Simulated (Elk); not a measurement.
## Collinear magnetic orders of GdNi2 with Elk: order 2, typed as antiferro +-++--

Elk 11.2.3 (patched build); PBE with U = 6.00 eV on Gd f; all-electron APW+lo, Dirac cores, scalar-relativistic bands.

Reversing part of the moments tests the sign of the couplings between them.

elk.in reads:

```
tasks
  0

xctype
  20

rgkmax
  7.0

nempty
  8

swidth
  0.001837

reducebf
  0.6

epsengy
  1e-05

maxscl
  100

lmaxi
  3

lmaxo
  10

lmaxapw
  10

spinpol
  .true.

sppath
  './'

avec
  0.00000000000 6.75213393034 6.75213393034
  6.75213393034 0.00000000000 6.75213393034
  6.75213393034 6.75213393034 0.00000000000

atoms
  2
  'Gd.in'
  2
  0.0000000000 0.0000000000 0.0000000000   0.000000 0.000000 -0.500000
  0.2500000000 0.2500000000 0.2500000000   0.000000 0.000000 0.500000
  'Ni.in'
  4
  0.6250000000 0.6250000000 0.6250000000   0.000000 0.000000 -0.100000
  0.1250000000 0.6250000000 0.6250000000   0.000000 0.000000 -0.100000
  0.6250000000 0.1250000000 0.6250000000   0.000000 0.000000 0.100000
  0.6250000000 0.6250000000 0.1250000000   0.000000 0.000000 0.100000

ngridk
  8 8 8

dft+u
  1 1
  1 3 0.220496 0.000000
```

The run is started by

```console
$ OMP_NUM_THREADS=16 elk
```

Before running it: what should come out for the moment between the spheres and spin moment in the muffin-tin sphere?

By Hund's rule a half-filled 4f shell holds seven parallel spins, so Gd carries about 7 μB. Opposed moments of equal size cancel, so the cell has no net moment. Symmetry leaves 2 kinds of site among the 6 atoms, and equivalent atoms carry values of equal size.

The moments seeded on 4 Ni atoms fell under 0.15 μB.

Spin moment in the muffin-tin sphere by atom:

```
atom  spin moment in the muffin-tin sphere (μB)
 Gd1                                       7.12
 Gd2                                      -7.12
 Ni3                                       0.00
 Ni4                                       0.00
 Ni5                                       0.00
 Ni6                                       0.00
```

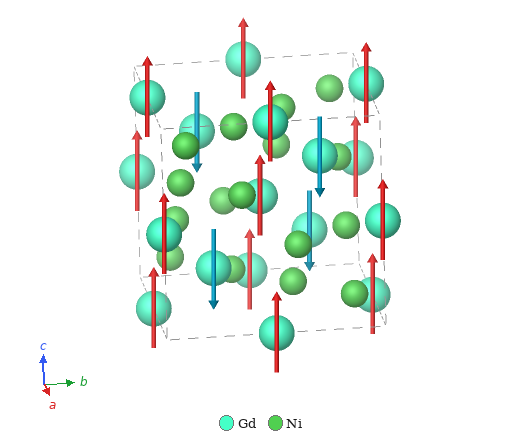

Spin moment in the muffin-tin sphere as arrows, the longest 7.12 μB. Up and down stand for the sign. Arrows give size and sign along the axis of quantisation, drawn up and down the page. The two directions have two colours. Some periodic images of atoms are drawn too.

Read from the output:

```
moment between the spheres           : 0 μB
magnetization                        : 0 μB
final state                          : antiferromagnetic
```

Measured cost: 29 min on 16 threads of Arm Neoverse V2, shared host (Elk, PBE+U, LAPW, spin-polarised, GdNi2, 6 atoms, k-mesh 8×8×8).

[Logs and program files are shortened in this print: banners, set-up blocks, solver, clock and traceback lines can be left out without a mark of their own.]

[Logs are printed without paths, hosts, clocks, repeated set-up lines and the standing remarks that a program may print on its own settings, such as how far it seeks lower states.]

[Hosts, paths, dates, database ids (printed as entryN), source tags and the programs' standing remarks are cut or masked in the printed files.]

[Where a cell is said to come from a database of computed structures, the database is the Materials Project.]
